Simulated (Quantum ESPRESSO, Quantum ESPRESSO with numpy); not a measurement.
# CdS (Greenockite): pressure against V/V0, fitted and tested on a withheld row

The database entry behind the starting cell differs from later determinations by our own check (about 0.35 % long), so it need not match the best structure at ambient conditions.

System: CdS (Greenockite), 2 Cd and 2 S in the cell, space group P6_3mc. Cell as run: a = 4.128, b = 4.128, c = 6.714 Å, angles 90.0, 90.0, 120.0°, 4 atoms. From the study “CdS (Greenockite): band edges against volume”.

Method: DFT PBEsol, scalar-relativistic, plane waves, GBRV ultrasoft pseudopotentials (Quantum ESPRESSO 7.5). Settings shared by all rows: cutoff 40 Ry, 6×6×4 k-mesh. A parabola through the 5 volumes nearest rest with the conduction minimum at Γ gives dE_g/dlnV = -2.13 eV at V/V0 = 1, and the pressures give a bulk modulus of 62 GPa there, so the gap moves by 34 meV/GPa. Semilocal functionals usually give gaps that are too small, and light masses that are too light along with them. Spin–orbit coupling is left out, which can shift and split bands of the heavier elements.

The table, with one value held back:

```
V/V0  pressure (GPa)
0.88           10.51
0.91            7.17
0.94               ?
0.96            2.73
0.98            1.27
   1           -0.03
1.02           -1.20
1.04           -2.24
1.06           -3.18
```

**Question.** Choose a law, fit it, and give the withheld pressure (V/V0 = 0.94).

**Law.** The bulk modulus is B = −dP/d ln V, and it changes with volume, so the pressure is fitted as a parabola in u = ln(V/0.98). In symbols, P = c0 + c1 u + c2 u², with pressure in GPa.

**Fit.** Least squares on 8 rows gives c0 = 1.2668, c1 = -68.6065 and c2 = 157.665.

```
V/V0          u  computed     fit  computed − fit
0.88   -0.10763     10.51  10.477           0.033
0.91  -0.074108      7.17   7.217          -0.047
0.96  -0.020619      2.73   2.748          -0.018
0.98          0      1.27   1.267           0.003
   1   0.020203     -0.03  -0.055           0.025
1.02   0.040005     -1.20  -1.225           0.025
1.04   0.059423     -2.24  -2.253           0.013
1.06   0.078472     -3.18  -3.146          -0.034
```

At V = 0.98, where u = 0, the slope gives B = −dP/d ln V = 68.6 GPa. The fit crosses zero pressure at u = 0.0193, V = 0.9991.

**Prediction.** At V/V0 = 0.94, u = -0.041673, so the law predicts 4.400 GPa. The computed value is 4.35 GPa, 0.050 below the prediction (1.1 % of it). The row lies between fitted rows, so this is an interpolation. The miss is 1.8 times the rms residual of the fit, 0.028.

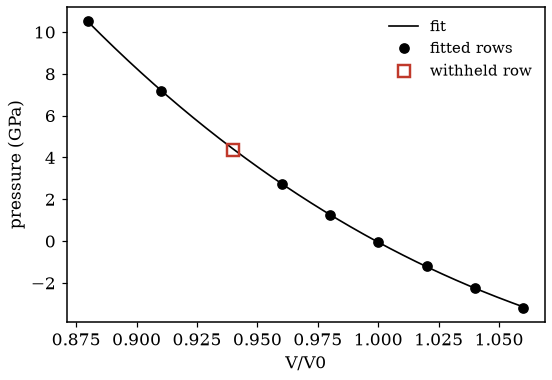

The rows, the fitted law and the withheld row.

Wall times in the study that this comes from, which may hold more runs than are used here (Quantum ESPRESSO's pw.x, PBEsol, CdS, 4 atoms, cutoff 40 Ry), all on 4 MPI ranks of Arm Neoverse N1, shared host:

| run | k-mesh | dense mesh | runs | wall time |
| --- | --- | --- | --- | --- |
| SCF | 6×6×4 | – | 2 | 14 to 21 s each |
| cell relaxation | 6×6×4 | – | 10 | 39 s to 2.6 min each |
| states at fixed density | 12×12×6 | 12×12×6 | 8 | 41 to 59 s each |
| bands at fixed density | – | – | 18 | 41 to 70 s each |
| states at fixed density | 12×12×8 | 12×12×8 | 1 | 49 s |

Each time is that of one step. Some steps read the files of earlier runs, which need not all be listed here.

[Launcher and loader lines and one remark on files are left out of these logs.]

[Logs are printed without paths, hosts, clocks, repeated set-up lines and the standing remarks that a program may print on its own settings, such as how far it seeks lower states.]

[Hosts, paths, dates, database ids (printed as entryN), source tags and the programs' standing remarks are cut or masked in the printed files.]
